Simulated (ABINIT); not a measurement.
# BaTiO3 (P4mm): a self-consistent loop beyond G0W0, cycle by cycle, part 6 of 6

Aim: iterate the self-energy on BaTiO3 (P4mm) and follow the gap from cycle to cycle.

ABINIT 10.8.3; PBE and many-body steps on it, plane waves. Known limits of the many-body steps: not at the basis limit; no spin-orbit coupling; coarse k mesh.

So far. Step 32 (QSGW, cycle 10): Against the cycle before, the gap moves by −0.029 eV.

## Step 34: Screening, 4×4×4 mesh, 56 bands, screening to 87.1 eV

This step: RPA screening on PBE from quasiparticle energies and orbitals, plane waves, norm-conserving pseudopotentials.

The input, run.abi:

```
acell 3*1.0 Angstrom
rprim 
  3.990480000000 0.000000000000 0.000000000000
  0.000000000000 3.990480000000 0.000000000000
  0.000000000000 0.000000000000 4.023030000000
ntypat 3
znucl 56 22 8
natom 5
typat 1 2 3 3 3
xred 
  0.000000000000 0.000000000000 0.000000000000
  0.500000000000 0.500000000000 0.522000000000
  0.500000000000 0.500000000000 0.979000000000
  0.500000000000 0.000000000000 0.488000000000
  0.000000000000 0.500000000000 0.488000000000
pp_dirpath "pseudos"
pseudos "Ba.upf, Ti.upf, O.upf"
ecut 38
ngkpt 4 4 4
nshiftk 1
shiftk 0 0 0
kptopt 1
chksymbreak 0
istwfk *1
occopt 1
irdwfk 1
optdriver 3
nband 56
ecuteps 3.2
inclvkb 2
awtr 1
symchi 1
irdqps 1
gwcalctyp 28
nqptdm 17
qptdm 
  0.2500000000 0.0000000000 0.0000000000
  0.5000000000 0.0000000000 0.0000000000
  0.2500000000 0.2500000000 0.0000000000
  0.5000000000 0.2500000000 0.0000000000
  0.5000000000 0.5000000000 0.0000000000
  0.0000000000 0.0000000000 0.2500000000
  0.2500000000 0.0000000000 0.2500000000
  0.5000000000 0.0000000000 0.2500000000
  0.2500000000 0.2500000000 0.2500000000
  0.5000000000 0.2500000000 0.2500000000
  0.5000000000 0.5000000000 0.2500000000
  0.0000000000 0.0000000000 0.5000000000
  0.2500000000 0.0000000000 0.5000000000
  0.5000000000 0.0000000000 0.5000000000
  0.2500000000 0.2500000000 0.5000000000
  0.5000000000 0.2500000000 0.5000000000
  0.5000000000 0.5000000000 0.5000000000
indata_prefix "in"
outdata_prefix "out"
tmpdata_prefix "tmp"
```

The input, mrgscr.stdin:

```
2
merged
q0_SCR
out_SCR
1
```

On the command line:

```sh
$ OMP_NUM_THREADS=1 mpirun -n 4 abinit run.abi > log; mrgscr < mrgscr.stdin
```

Numbers of over 12 decimals in the logs are rounded to 6 here.

Output:

```text
.Version 10.8.3 of ABINIT. v10.8.2 released Aug 2026.

 Symmetries : space group P4 m m (# 99); Bravais tP (primitive tetrag.)
[... echo of the input left out ...]
== DATASET  1 ==================================================================
-   mpi_nproc: 4, omp_nthreads: 1 (-1 if OMP is not activated)

--- !DatasetInfo
iteration_state: {dtset: 1, }
dimensions: {natom: 5, nkpt: 18, mband: 56, nsppol: 1, nspinor: 1, nspden: 1, mpw: 4868, }
cutoff_energies: {ecut:  38.0, pawecutdg:  -1.0, }
[...]
q-point number  1        q = ( 0.250000, 0.000000, 0.000000) [r.l.u.]
--------------------------------------------------------------------------------
[... chi0 elements left out ...]
  Average fulfillment of the sum rule on Im[epsilon] for q-point    2 :     61.79  [%]

--------------------------------------------------------------------------------
  q-point number  2        q = ( 0.500000, 0.000000, 0.000000) [r.l.u.]
--------------------------------------------------------------------------------
[... chi0 elements left out ...]
  Average fulfillment of the sum rule on Im[epsilon] for q-point    3 :     52.76  [%]

 [... 15 further q-points ...]
```

Elapsed: 30 s, on 4 MPI ranks of Intel Xeon 6975P-C (Granite Rapids), shared host; peak memory 1.1 GiB; 2 min of CPU time.

This step gave:

| Item | Value |
| --- | --- |
| plasma frequency | 29.34 eV |
| plane waves in the screening matrix | 123 |

This screening reads the quasiparticle levels of the cycle before.

## Step 35: QSGW, cycle 11

This step: QSGW on PBE, plane waves, norm-conserving pseudopotentials.

run.abi, as its differences from that of step 34:

```diff
@@ -26,12 +26,10 @@
 irdwfk 1
-optdriver 3
+optdriver 4
 nband 56
-ecuteps 3.2
-inclvkb 2
-awtr 1
-symchi 1
-irdqps 1
 gwcalctyp 28
-nqptdm 17
-qptdm 
+ecutsigx 38
+symsigma 0
+nkptgw 18
+kptgw 
+  0.0000000000 0.0000000000 0.0000000000
   0.2500000000 0.0000000000 0.0000000000
@@ -53,2 +51,26 @@
   0.5000000000 0.5000000000 0.5000000000
+bdgw 
+  12 26
+  12 26
+  12 26
+  12 26
+  12 26
+  12 26
+  12 26
+  12 26
+  12 26
+  12 26
+  12 26
+  12 26
+  12 26
+  12 26
+  12 26
+  12 26
+  12 26
+  12 26
+ecuteps 3.2
+irdscr 1
+ppmodel 1
+irdqps 1
+rhoqpmix 0.3
 indata_prefix "in"
```

On the command line:

```sh
$ OMP_NUM_THREADS=1 mpirun -n 4 abinit run.abi > log
```

Output:

```text
.Version 10.8.3 of ABINIT. v10.8.2 released Aug 2026.

 Symmetries : space group P4 m m (# 99); Bravais tP (primitive tetrag.)
[... echo of the input left out ...]
== DATASET  1 ==================================================================
-   mpi_nproc: 4, omp_nthreads: 1 (-1 if OMP is not activated)

--- !DatasetInfo
iteration_state: {dtset: 1, }
dimensions: {natom: 5, nkpt: 18, mband: 56, nsppol: 1, nspinor: 1, nspden: 1, mpw: 4868, }
cutoff_energies: {ecut:  38.0, pawecutdg:  -1.0, }
[...]
.  kptgw no:  3; Maximum DeltaE = (   0.005   0.000) for band index:  3
[...]
.  kptgw no: 17; Maximum DeltaE = (   0.005  -0.000) for band index: 14
.  kptgw no: 18; Maximum DeltaE = (   0.007   0.002) for band index:  1

== END DATASET(S) ==============================================================
================================================================================

 -outvars: echo values of variables after computation  --------
           etotal      0.0000000000E+00
            nband          56
             nkpt          18
          spgroup          99
 [... the other variables as echoed above ...]

 Calculation completed.
```

Wall time 2.8 min (4 MPI ranks); peak memory 2.5 GiB; 11 min of CPU time.

This step gave:

```
quasiparticle gap on the mesh                         : 3.515 eV
gap of the density functional on the mesh             : 1.851 eV
k of the valence top                                  : 0.5, 0.5, 0.5
k of the conduction bottom                            : 0, 0, 0
least direct quasiparticle gap on the computed points : 3.929 eV
```

Against the cycle before, the gap moves by −0.010 eV.

## Step 36: Side by side

Times are wall times on 4 MPI ranks of Intel Xeon 6975P-C (Granite Rapids), shared host, good to a factor of about two. A run's time includes the screening step that it read.

```
           run   mesh  bands  screening cutoff (eV)  DFT gap (eV)  gap on the mesh (eV)  direct (eV)  ε∞ used     time
          G0W0  4×4×4     56                   87.1         1.851                 3.433        3.791     5.85     44 s
 QSGW, cycle 1  4×4×4     56                   87.1         1.851                 3.872        4.230     5.85  3.5 min
 QSGW, cycle 2  4×4×4     56                   87.1         1.851                 4.279        4.637     4.57  3.5 min
 QSGW, cycle 3  4×4×4     56                   87.1         1.851                 3.890        4.289     4.44  3.5 min
 QSGW, cycle 4  4×4×4     56                   87.1         1.851                 3.479        3.901     4.57  3.5 min
 QSGW, cycle 5  4×4×4     56                   87.1         1.851                 3.348        3.774     4.72  3.5 min
 QSGW, cycle 6  4×4×4     56                   87.1         1.851                 3.434        3.852     4.77  3.5 min
 QSGW, cycle 7  4×4×4     56                   87.1         1.851                 3.543        3.955     4.74  3.5 min
 QSGW, cycle 8  4×4×4     56                   87.1         1.851                 3.577        3.989     4.69  3.4 min
 QSGW, cycle 9  4×4×4     56                   87.1         1.851                 3.554        3.967     4.68  3.4 min
QSGW, cycle 10  4×4×4     56                   87.1         1.851                 3.525        3.939     4.69  3.5 min
QSGW, cycle 11  4×4×4     56                   87.1         1.851                 3.515        3.929     4.70  3.5 min
```

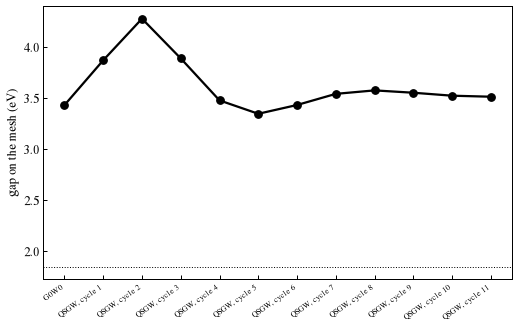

The gap through the cycles; the dotted line is the starting gap.

## Step 37: What came out

```
G0W0           : 3.433 eV
QSGW, cycle 1  : 3.872 eV
QSGW, cycle 2  : 4.279 eV
QSGW, cycle 3  : 3.890 eV
QSGW, cycle 4  : 3.479 eV
QSGW, cycle 5  : 3.348 eV
QSGW, cycle 6  : 3.434 eV
QSGW, cycle 7  : 3.543 eV
QSGW, cycle 8  : 3.577 eV
QSGW, cycle 9  : 3.554 eV
QSGW, cycle 10 : 3.525 eV
QSGW, cycle 11 : 3.515 eV
known limits   : not at the basis limit; no spin-orbit coupling; coarse k mesh
```

Only the bands that the input lists are updated; the others, empty or deep, keep the functional's energies or take a rigid shift. QSGW ends at 3.52 eV, +0.08 eV from G0W0, after 11 cycles that took 38 min beside the first screening; the last moved the gap by 0.010 eV. Bands and cutoff are finite, so the gap is not at the basis limit. The miss can reach some tenths of an eV and take either sign; the mesh is an error of its own. The 4×4×4 mesh is coarse for this cell, which bears on the long-range parts of exchange and screening. In the updated screening the q = 0 part is built from Kohn-Sham bands under a rigid shift, the other q from the quasiparticle levels. The many-body steps are scalar-relativistic: spin-orbit coupling is not in them.

[Paths, hosts, dates, memory and timing lines, banners, echoed tables and standing remarks are left out of the program output.]

[Logs are printed without paths, hosts, clocks, repeated set-up lines and the standing remarks that a program may print on its own settings, such as how far it seeks lower states.]

[Runs of the session that timed out or met a known fault of the program may be left out.]

[Hosts, paths, dates, database ids (printed as entryN), source tags and the programs' standing remarks are cut or masked in the printed files.]

[G0W0 gaps are taken among the corrected bands and points alone; a level outside them can change the order at an edge.]

[Where the unnamed code stands beside ABINIT at settings called matched, ABINIT's density can come from a denser mesh and the files from another edition; pairs whose starting gaps differed by over 0.03 eV were left out, so agreement reads better than it is.]
